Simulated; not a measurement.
# Screening in NaTaO3 (Pnma), part 2 of 2

How strongly does NaTaO3 (Pnma) screen? Routes: perturbation theory, a sum over states and the RPA step of G0W0.

Linear response on LDA, plane waves, PAW. Known limits of the many-body steps: not at the basis limit; no spin-orbit coupling; coarse k mesh.

So far. Step 2 (Response to a homogeneous field): One over ε∞ averages 0.19, somewhat under the quarter of exact exchange in PBE0. Step 3 (Independent-particle spectrum): The sum gives ε∞ = 5.50, 5.47 and 5.46 without local fields.

**4. RPA screening from the G0W0 run**

Now the one-shot GW correction: screening in the RPA, then the self-energy of the levels asked for.

This step: G0W0 on LDA, plane waves, PAW.

File input.yaml:

```yaml
crystal:
  lattice:
    - [5.5212, 0.0, 0.0]
    - [0.0, 7.789, 0.0]
    - [0.0, 0.0, 5.4768]
  atoms:
    - { symbol: Na, position: [0.518, 0.25, 0.0023] }
    - { symbol: Na, position: [0.482, 0.75, 0.9977] }
    - { symbol: Na, position: [0.982, 0.75, 0.5023] }
    - { symbol: Na, position: [0.018, 0.25, 0.4977] }
    - { symbol: Ta, position: [0.0, 0.0, 0.0] }
    - { symbol: Ta, position: [0.0, 0.5, 0.0] }
    - { symbol: Ta, position: [0.5, 0.0, 0.5] }
    - { symbol: Ta, position: [0.5, 0.5, 0.5] }
    - { symbol: O, position: [0.9899, 0.25, 0.9384] }
    - { symbol: O, position: [0.0101, 0.75, 0.0616] }
    - { symbol: O, position: [0.5101, 0.75, 0.4384] }
    - { symbol: O, position: [0.4899, 0.25, 0.5616] }
    - { symbol: O, position: [0.2845, 0.031, 0.2143] }
    - { symbol: O, position: [0.7155, 0.531, 0.7857] }
    - { symbol: O, position: [0.2155, 0.969, 0.7143] }
    - { symbol: O, position: [0.7845, 0.469, 0.2857] }
    - { symbol: O, position: [0.7155, 0.969, 0.7857] }
    - { symbol: O, position: [0.2845, 0.469, 0.2143] }
    - { symbol: O, position: [0.7845, 0.031, 0.2857] }
    - { symbol: O, position: [0.2155, 0.531, 0.7143] }
kpoints:
  mp_grid: { grid: [2, 2, 2] }
hamiltonian:
  xc: lda
scf:
  occupations: { method: fixed }
gw:
  n_empty_bands: 982
  ecut_chi: 150.0
  qp_bands: [v4, c4]
  qp_kpoints: band_edges
  screening: { model: contour_deformation }
```

Command:

```sh
dft run input.yaml --threads 24 --pin off --max-ram 82944MiB --backend cuda --events-out ev --progress --plain --runs-dir out --devices 1 --max-vram 78GiB
```

Numbers of over 12 decimals in the logs are rounded to 6 here.

Log:

```text
GPUs: using 1 of 1 available (devices: 1).
[...]
Crystal: 20 atoms, lattice volume = 235.528 Å³
Basis set: ecut = 420 eV, 4555 PW (Γ)
Bands: 100, of which v1, the nominal top of the filled ones, is band 80 counted from 1 (79 counted from 0)
Symmetry: 8 space group operations
[...]
k-points: 8
[...]
1    82     11.5365   -14.5195    -4.7519   -20.3236  0.7671    12.6104    12.5887  root
     1    83     11.5655   -14.6885    -4.6886   -20.4261  0.7656    12.6359    12.6145  root
[...]
7    81     11.5375   -14.6029    -4.7433   -20.3941  0.7655    12.6077    12.5853  root
     7    82     11.5375   -14.6029    -4.7433   -20.3941  0.7655    12.6077    12.5853  root
     7    83     11.5375   -14.6029    -4.7433   -20.3941  0.7655    12.6077    12.5853  root
     7    84     11.5375   -14.6029    -4.7433   -20.3941  0.7655    12.6077    12.5853  root
[key lines of the parts left out:]
SCF converged after 8 iterations
```

Run time: 14 s. Hardware: 1 × NVIDIA GB200 (shared by 2 runs) with 24 threads of Arm Neoverse V2, shared host; peak memory 3 GiB.

This step gave:

```
bands summed                                 : 1062
RPA ε∞ on this mesh (eigenvalues)            : 5.620, 6.143, 6.425
plane waves in the screening matrix          : 999
G0W0 gap on the mesh                         : 3.987 eV
k of the valence top                         : 0, 0, 0
k of the conduction bottom                   : 0, 0, 0
starting gap on the mesh                     : 2.554 eV
least direct G0W0 gap on the computed points : 3.987 eV
```

The gap on the mesh goes from 2.55 eV to 3.99 eV, a correction of +1.43 eV. Between the two edge states, bare exchange in place of the xc potential would open the gap by 10.74 eV, and correlation takes back 9.31 eV.

Mean over the mesh in bins of 0.25 1/Å. Static inverse dielectric function, diagonal against length of q+G:

```
length of q+G (Å⁻¹)  static inverse dielectric function, diagonal
               0.52                                         0.267
               0.75                                         0.328
               0.95                                         0.377
               1.26                                         0.464
               1.49                                         0.525
               1.76                                         0.590
               2.03                                         0.649
               2.26                                         0.690
               2.49                                         0.729
               2.75                                         0.767
               3.00                                         0.798
               3.27                                         0.826
               3.51                                         0.846
               3.75                                         0.864
               4.02                                         0.882
               4.25                                         0.896
               4.52                                         0.910
               4.74                                         0.920
               4.99                                         0.931
               5.24                                         0.941
               5.48                                         0.949
               5.75                                         0.957
               6.01                                         0.964
               6.19                                         0.969
```

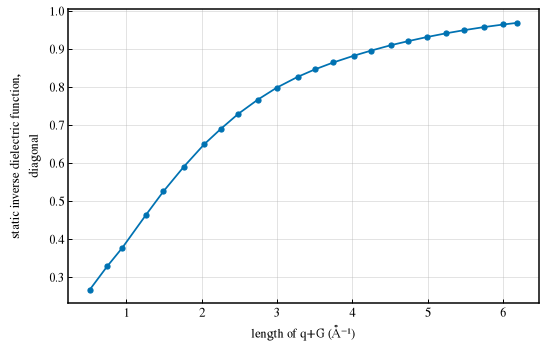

Static inverse dielectric function, diagonal against length of q+G.

**5. The values together**

Times are wall times on 1 × NVIDIA GB200 (shared by 2 runs) with 24 threads of Arm Neoverse V2, shared host, good to a factor of about two.

```
                                          method                            mesh  ε∞, low  middle  high  mean  time
perturbation theory (local fields and xc kernel)  4×4×4 (response on 384 points)     5.26    5.30  5.33  5.30  12 s
               sum over states (no local fields)                           4×4×4     5.46    5.47  5.50  5.48  18 s
           RPA with local fields, on the GW mesh                           2×2×2     5.62    6.14  6.42  6.06  14 s
```

**6. Results**

- perturbation theory (local fields and xc kernel): 5.26, 5.30, 5.33
- sum over states (no local fields): 5.46, 5.47, 5.50
- RPA with local fields, on the GW mesh: 5.62, 6.14, 6.42

Mean Born effective charge: Na1 1.10, Ta5 8.40, O9 -3.17 e. Distinct peaks of the ε₂ (xx) stand at 6.0, 8.8 and 12.9 eV; the one at 6 eV is strongest. The most distinct maxima of the loss function (xx) lie at 7.3, 19.1 and 22.2 eV, the highest at 22.2 eV. The sum without local fields gives 5.48 in the mean against 5.30 by perturbation theory; local fields lower ε∞ and the xc kernel gives part of it back, though the sum also carries the error of its own mesh. The RPA values on the 2×2×2 mesh average 1.14 times those of perturbation theory (means 6.06 and 5.30). Without the xc kernel RPA should lie a little lower; it lies higher here. Perturbation theory sums its response on a denser mesh of its own, so the coarser sum of the GW run is the likely cause. LDA usually puts the gap too low, which tends to raise ε∞. Ions are clamped, so the lattice part of the static constant is not in these numbers.

[Paths, hosts, dates, memory and timing lines, banners, echoed tables and standing remarks are left out of the program output.]

[Logs are printed without paths, hosts, clocks, repeated set-up lines and the standing remarks that a program may print on its own settings, such as how far it seeks lower states.]

[Runs of the session that timed out or met a known fault of the program may be left out.]

[Cells called generated may have been cut or substituted from an entry of the Crystallography Open Database or the Materials Project.]

[Hosts, paths, dates, database ids (printed as entryN), source tags and the programs' standing remarks are cut or masked in the printed files.]
